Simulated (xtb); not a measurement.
# GFN2-xTB run of C3H3N (acrylonitrile)

Wanted: a structure relaxation of C3H3N (acrylonitrile). 

The calculation is run with xtb 6.7.1 later snapshot.

3 further runs of the same task are left out: 2 that didn't finish, 1 set aside as unsound or not needed.

**What was measured.**

NIST CCCBDB quotes, for the gas: dipole moment 3.87 D.

The runs below are set against these values where they give the same quantity.

## 1. The molecule

C3H3N has 7 atoms, charge 0, and is taken as a singlet. SMILES: `C=CC#N`. The shape is that of a PBE0-D4/def2-TZVP optimisation. The run starts from this shape.

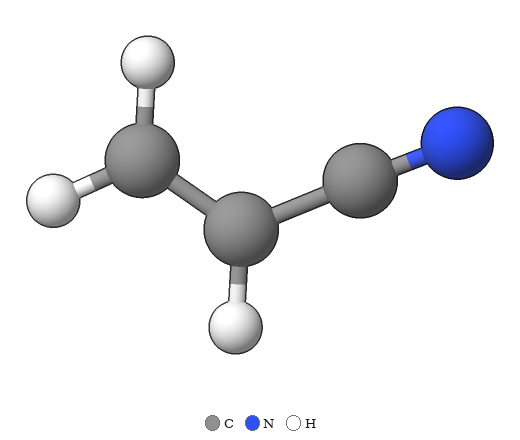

Viewed from a chosen angle; carbon grey, nitrogen blue, hydrogen white.

## 2. A geometry optimisation at GFN2-xTB

Input file mol.coord:

```
$coord
     -1.022039477243      1.567622306683     -0.662462390249  c
      0.702184433388      0.198836982833      0.546905637728  c
      0.781061601830     -2.486652812873      0.413528767852  c
      0.878949415086     -4.659592191796      0.331420167737  n
     -2.465393393971      0.692943672639     -1.820373175852  h
     -1.021396970360      3.608261959622     -0.514969266222  h
      2.146634391269      1.078561185630      1.705950259006  h
$end
```

On the command line:

```sh
$ xtb mol.coord --opt vtight --chrg 0 --gfn 2 > run.log
```

Log:

```text
* xtb version 6.7.1
[...]
          :  # basis functions                  19          :
[...]
          :  # electrons                        20          :
[...]
          :  Hamiltonian                  GFN2-xTB          :
[...]
          :  net charge                          0          :
          :  unpaired electrons                  0          :
[...]
   *** convergence criteria satisfied after 11 iterations ***
[...]
   *** GEOMETRY OPTIMIZATION CONVERGED AFTER 9 ITERATIONS ***
[...]
   *** convergence criteria satisfied after 3 iterations ***
[...]
         ::                     SUMMARY                     ::
         :::::::::::::::::::::::::::::::::::::::::::::::::::::
         :: total energy             -10.791133595268 Eh    ::
         :: gradient norm              0.000170779429 Eh/a0 ::
         :: HOMO-LUMO gap              3.962918012243 eV    ::
         ::.................................................::
         :: SCC energy               -11.026121185985 Eh    ::
         :: -> isotropic ES            0.008347842436 Eh    ::
         :: -> anisotropic ES          0.001165305802 Eh    ::
         :: -> anisotropic XC          0.022536918345 Eh    ::
         :: -> dispersion             -0.002875999720 Eh    ::
         :: repulsion energy           0.234987590717 Eh    ::
         :: add. restraining           0.000000000000 Eh    ::
         :: total charge               0.000000000000 e     ::
         :::::::::::::::::::::::::::::::::::::::::::::::::::::
[...]
        10        2.0000           -0.4277753             -11.6404 (HOMO)
        11                         -0.2821407              -7.6774 (LUMO)
[...]
     #   Z          covCN         q      C6AA      α(0)
     1   6          2.849    -0.060    29.474     8.898
     2   6          2.886    -0.017    28.440     8.743
     3   6          1.907     0.118    28.194     8.575
     4   7          0.911    -0.225    25.919     7.363
     5   1          0.926     0.061     2.189     2.314
     6   1          0.926     0.057     2.236     2.338
     7   1          0.925     0.066     2.130     2.282
[...]
molecular dipole:
                 x           y           z       tot (Debye)
 q only:       -0.119       0.969      -0.021
   full:       -0.132       1.458       0.005       3.721
molecular quadrupole (traceless):
[...]
          | TOTAL ENERGY              -10.791133595268 Eh   |
          | GRADIENT NORM               0.000170779429 Eh/α |
          | HOMO-LUMO GAP               3.962918012243 eV   |
           -------------------------------------------------
[...]
```

Standard error:

```text
normal termination of xtb
```

Wall time 0.038 s (1 thread of Arm Neoverse V1, shared host).

Step by step:

| step | energy from the first frame kept (eV) |
| --- | --- |
| 0 | 0.0000 |
| 1 | -0.0075 |
| 2 | -0.0082 |
| 3 | -0.0082 |
| 4 | -0.0080 |
| 5 | -0.0083 |
| 6 | -0.0083 |
| 7 | -0.0083 |
| 8 | -0.0083 |

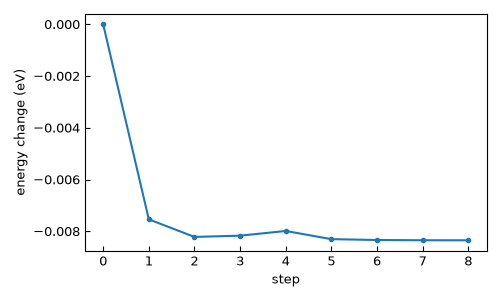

Energy along the run.

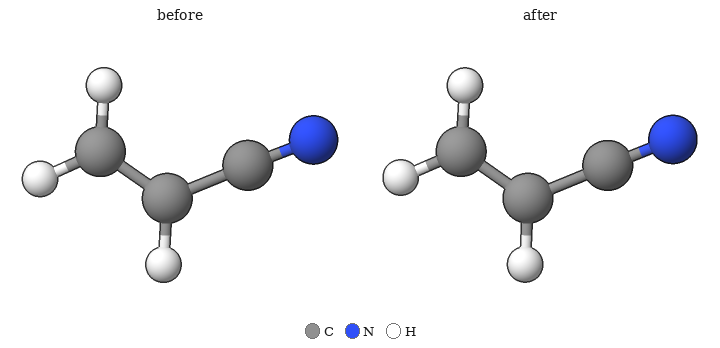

Before and after, at one scale.

After the run. Bond lengths: C1–C2 1.328 Å, C2–C3 1.411 Å, C3–N4 1.146 Å, C1–H5 1.078 Å, C1–H6 1.077 Å, C2–H7 1.083 Å. Angles: C1–C2–C3 122.5°, C2–C3–N4 179.4°, C1–C2–H7 122.4°, C3–C2–H7 115.1°, C2–C1–H5 121.6°, C2–C1–H6 121.5°, H5–C1–H6 116.9°.

## 3. What came out

At GFN2-xTB:

| quantity | value |
| --- | --- |
| total energy at the end | -10.79113 Eh |
| dipole moment | 3.72 D |
| HOMO energy | -11.64 eV |
| LUMO energy | -7.68 eV |
| HOMO–LUMO gap | 3.96 eV |
| dispersion energy | -7.55 kJ/mol |
| mean polarisability (D4 model) | 40.5 bohr³ |

In words: At the final geometry: Bond lengths: C1–C2 1.328 Å, C2–C3 1.411 Å, C3–N4 1.146 Å, C1–H5 1.078 Å, C1–H6 1.077 Å, C2–H7 1.083 Å. Angles: C1–C2–C3 122.5°, C2–C3–N4 179.4°, C1–C2–H7 122.4°, C3–C2–H7 115.1°, C2–C1–H5 121.6°, C2–C1–H6 121.5°, H5–C1–H6 116.9°. The optimisation took 9 steps and changed the energy by -0.008 eV. The measured dipole moment is 3.87 D (NIST CCCBDB); the computed value is 0.15 D (4 %) too low.
